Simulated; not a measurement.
# The substitutional impurity Na_B in BP (F-43m) at charge −2, part 2 of 2

Aim: the structure, spin and electronic states of Na_B in BP (F-43m) with charge −2. The model is a cell of 54 host atoms with 1 B taken out and 1 Na put in.

Plane-wave PAW DFT, r2SCAN; relaxation and single points of a defect supercell at fixed charge in a uniform background.

So far: Set-up; Relaxing the atoms, r2SCAN.

### 3. Single point

Level of this step: plane-wave PAW DFT, r2SCAN; single point of a charged defect supercell on the structure relaxed with r2SCAN; PAW set soft_1.

This run also reports how far each state near the gap is spread.

The input, qm2.point/input.yaml:

```yaml
crystal:
  checkpoint: "../qm2.relax.run"
  host: checkpoint
total_charge: -2
basis:
  ecutwfc: 500
  xc_grid: 2
hamiltonian:
  xc: r2scan
  pseudopotentials: { kind: paw, paw: { folder: soft_1 } }
kpoints:
  mp_grid: { grid: [2, 2, 2], shift: [0.5, 0.5, 0.5] }
scf:
  occupations: { method: fixed }
  max_iter: 60
output:
  forces: true
  eigenvalues: true
  charged_corrections:
    epsilon: 9.31
    static_epsilon: 9.42
    defect_position: [0.666667, 0.333333, 0.666667]
  eigenstates: { localisation: true }
  populations: true
checkpoint:
  read: "../qm2.relax.run"
  write: "../qm2.point.run"
  compress: false
  write_wavefunctions: false
  write_every: 100000
```

On the command line:

```console
$ dft run input.yaml --threads 4 --pin off --max-ram 7536MiB --backend cpu --events-out ev --progress --plain --runs-dir out
```

Numbers of over 12 decimals in the logs are rounded to 6 here.

Log:

```text
[...]
crystal.checkpoint: the structure is that of <dir>, a `relax` run, at its step 12: its result, under r2scan at a charge of -2 e; 54 atoms read, 0 with a starting moment; crystal.structure_sha256 for this input is
[...]
Crystal: 54 atoms, lattice volume = 630.129 Å³
Basis set: ecut = 500 eV, 16049 PW (Γ), exchange–correlation on 144×144×144 points (8 copies of the dense FFT grid, shifted against one another)
Bands: 166, of which v1, the nominal top of the filled ones, is band 112 counted from 1 (111 counted from 0)
Symmetry: 1 space group operations
[...]
k-points: 4 of 8 (time reversal used)
[...]
SCF iter   1: F=—  HF=-26055.870917 eV  |F-HF|=—  |Δ(HF+E_count)|=         —  Δρ=1.67e-6  dr2=1.54e-8  dr2_τ=7.34e-10  ethr=2.18e-11  ⟨swp⟩=3.0  Hψ=1556  notcnv=0
[...]
SCF iter   2: F=-26055.870917 eV  HF=-26055.870917 eV  |F-HF|=4.01e-9  |Δ(HF+E_count)|=   6.67e-9  Δρ=1.05e-6  dr2=5.87e-9  dr2_τ=2.38e-10  ethr=6.87e-12  ⟨swp⟩=3.2  Hψ=1237  notcnv=0
SCF 1 converged in 2 iterations: F = -26055.870917 eV  dr2 = 5.87e-9
[...]
SCF converged after 2 iterations
Free energy (F): -26055.870917 eV
[...]
Internal energy: -26055.870917 eV  (E = F + TS)
E sigma→0 (E₀):  -26055.870917 eV
Fermi energy:    10.192478 eV
[...]
--- Forces (eV/Å), atoms counted from 1 ---
  atom   1  B     -0.00137973    -0.00065446    -0.00376344
  atom   2  P      0.00182108     0.00135296     0.00191796
  [... 6 atoms left out ...]
  atom   9  B      0.00225122     0.00137993    -0.00384197
  [... 12 atoms left out ...]
  atom  22  P     -0.00437317    -0.00431890     0.00852725
  [... 1 atom left out ...]
  atom  24  P      0.00094548    -0.00051274    -0.00242502
  [... 3 atoms left out ...]
  atom  28  P     -0.00065528    -0.00899889    -0.00330857
  atom  29  B     -0.00188516     0.00238364    -0.00130924
  [... 10 atoms left out ...]
  atom  40  P     -0.00896835    -0.00022827    -0.00335177
  atom  41  B      0.00270067    -0.00144152    -0.00097757
  [... 3 atoms left out ...]
  atom  45  B      0.00387241     0.00346509    -0.00316462
  [... 1 atom left out ...]
  atom  47  Na     0.00624288     0.00666126     0.00790482
  [... 3 atoms left out ...]
  atom  51  B      0.00160171     0.00249957    -0.00457739
  [... 3 atoms left out ...]
  max |Σ_I F_I| component: 4.62e-3 eV/Å
--- Charged-cell corrections in eV (Makov–Payne, q = -2.000 e, ε = 9.310 of the electrons, 9.420 with the ions) ---
[...]
E_corr1          = +1.042146  (monopole, q²α_M/2εL)
  F Makov-Payne    = n/a  (the rows are of the electrons' constant alone; dft place-levels tells what screens the charge)
[...]
--- Band table (eV) ---
[...]
[... further k-points left out ...]
--- Löwdin populations: 54 sites ---
  site symbol       q [e]
     0      B      3.6587
     1      P      4.2648
  [... 6 atoms left out ...]
     8      B      3.6947
  [... 12 atoms left out ...]
    21      P      4.8135
  [... 1 atom left out ...]
    23      P      4.7005
  [... 3 atoms left out ...]
    27      P      4.8157
    28      B      3.6705
  [... 10 atoms left out ...]
    39      P      4.8157
    40      B      3.6705
  [... 3 atoms left out ...]
    44      B      3.6947
  [... 1 atom left out ...]
    46     Na      8.3061
  [... 3 atoms left out ...]
    50      B      3.6947
  [... 3 atoms left out ...]
  spilling = 0.008772 (of n_electrons = 224.000000)
```

The job ended after 9.2 s (4 threads of Intel Xeon 6975P-C (Granite Rapids), shared host; peak memory 2.7 GiB).

From eigenstates.tsv, first k-point; energies on the run's zero. The participation number counts the atoms that a state is spread over, of 54; bands count from 0.

| spin | band | energy (eV) | occupation | participation | largest share on | share |
| --- | --- | --- | --- | --- | --- | --- |
| both | 106 | 8.013 | 2.00 | 42.4 | B43 | 0.05 |
| both | 107 | 8.617 | 2.00 | 44.1 | B3 | 0.03 |
| both | 108 | 8.675 | 2.00 | 45.6 | P24 | 0.05 |
| both | 109 | 9.477 | 2.00 | 14.3 | P24 | 0.20 |
| both | 110 | 9.772 | 2.00 | 14.6 | P22 | 0.20 |
| both | 111 | 10.193 | 2.00 | 10.0 | P28 | 0.21 |
| both | 112 | 11.090 | 0.00 | 50.7 | P18 | 0.03 |
| both | 113 | 11.097 | 0.00 | 49.0 | P18 | 0.03 |
| both | 114 | 11.133 | 0.00 | 49.5 | P18 | 0.04 |
| both | 115 | 11.335 | 0.00 | 43.7 | P48 | 0.03 |
| both | 116 | 11.413 | 0.00 | 42.9 | B17 | 0.04 |

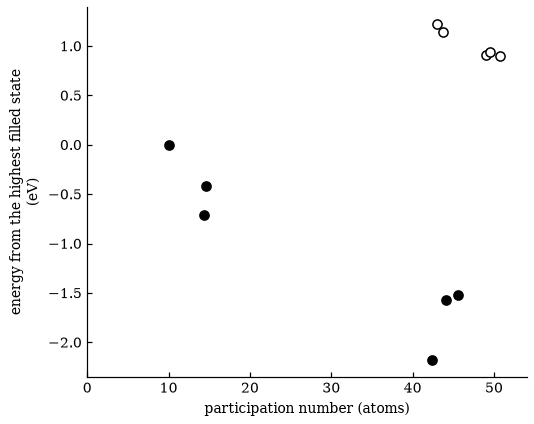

States next to the filling edge at the first k-point: energy against spread. Filled marks are occupied, open marks empty.

Under r2SCAN at the first k-point of a 2×2×2 shifted mesh, the highest filled state is spread over 10 of 54 atoms, and the lowest empty one, 0.90 eV above it, is spread over 51 of 54 atoms.

Löwdin populations of the atoms near the centre, and their excess over far atoms of the same element, which can also hold differences between inequivalent host sites (the log counts sites from 0):

| atom | distance from the centre (Å) | electrons | excess |
| --- | --- | --- | --- |
| Na47 | 0.63 | 8.306 | - |
| P22 | 2.10 | 4.813 | 0.512 |
| P40 | 2.10 | 4.816 | 0.514 |
| P28 | 2.10 | 4.816 | 0.514 |
| P24 | 2.89 | 4.701 | 0.399 |
| B29 | 3.22 | 3.671 | 0.016 |
| B41 | 3.22 | 3.671 | 0.016 |
| B45 | 3.22 | 3.695 | 0.040 |

From the caveats of place-levels on the r2SCAN run of this state at a 2×2×2 shifted mesh, each cut to its opening words:

- charge −2: it parts from the run at its places by a charge that spreads by about 1.6 Å along one vector (1.4 Å or more is wide), by its potential at epsilon 9.31, taken [...]
- charge −2: a band-filling correction moves a carrier to the host's band edge, which changes its energy by -0.004 eV
- charge −2: its alignment with the host at atomic sites is doubtful: the mean over the far sites moves by +0.2378 eV from their farther parts to their nearer, more than [...]

### 4. What came out

| Item | Value |
| --- | --- |
| charge | −2 |
| total moment | none, the run has no spin polarisation |
| energy gained in the first finished relaxation of this state as set up | 7.29 eV, from the randomly displaced start |
| largest displacement from the ideal sites | 0.92 Å |
| neighbours of Na47 | P 2.26, P 2.39, P 2.39, P 2.39, B 2.76, B 2.76, B 2.77 Å |
| move of Na47 off its site | 0.62 Å |
| highest filled state at the first k-point | spread over 10 of 54 atoms |
| lowest empty state at the first k-point | 0.90 eV above it, spread over 51 of 54 atoms |

What this shows: At charge −2 the cell relaxes by 7.29 eV from its start (a figure that depends in part on that start) in its first finished relaxation; after the last one (r2SCAN) atoms stand up to 0.92 Å from the ideal sites; at the first k-point the highest filled state is spread over 10 of 54 atoms and the lowest empty one lies 0.90 eV above it. place-levels (r2SCAN) holds charge −2 at 0 μB (lowest) and 2 μB (0.95 eV over the lowest), and puts (−1/−2) at 1.46 eV (with band filling) above the valence top, with a gap of 1.41 eV. The energy fell by 7.290 eV from the randomly displaced start; against the sites as typed, P24 ends farthest off, by 0.92 Å, once the mean shift is taken out. Na47 ends 0.63 Å from where it was put, so the defect's name tells the start alone. Against a neutral run at the same places, place-levels reads the difference in charge as wide (1.62 Å where it is widest against the cell, wide from 1.36 Å); the carrier so read can be that of either run. Limits: r2SCAN makes the gap too small and tends to spread out bound carriers.

[Logs are printed without paths, hosts, clocks, repeated set-up lines and the standing remarks that a program may print on its own settings, such as how far it seeks lower states.]

[Hosts, paths, dates, database ids (printed as entryN), source tags and the programs' standing remarks are cut or masked in the printed files.]

[A defect's name tells the site on which it was built; relaxed atoms can leave that site.]

[For some hosts the program warned that the k-mesh of the response run may be too coarse for force constants and the static dielectric constant; such warnings are not shown here.]
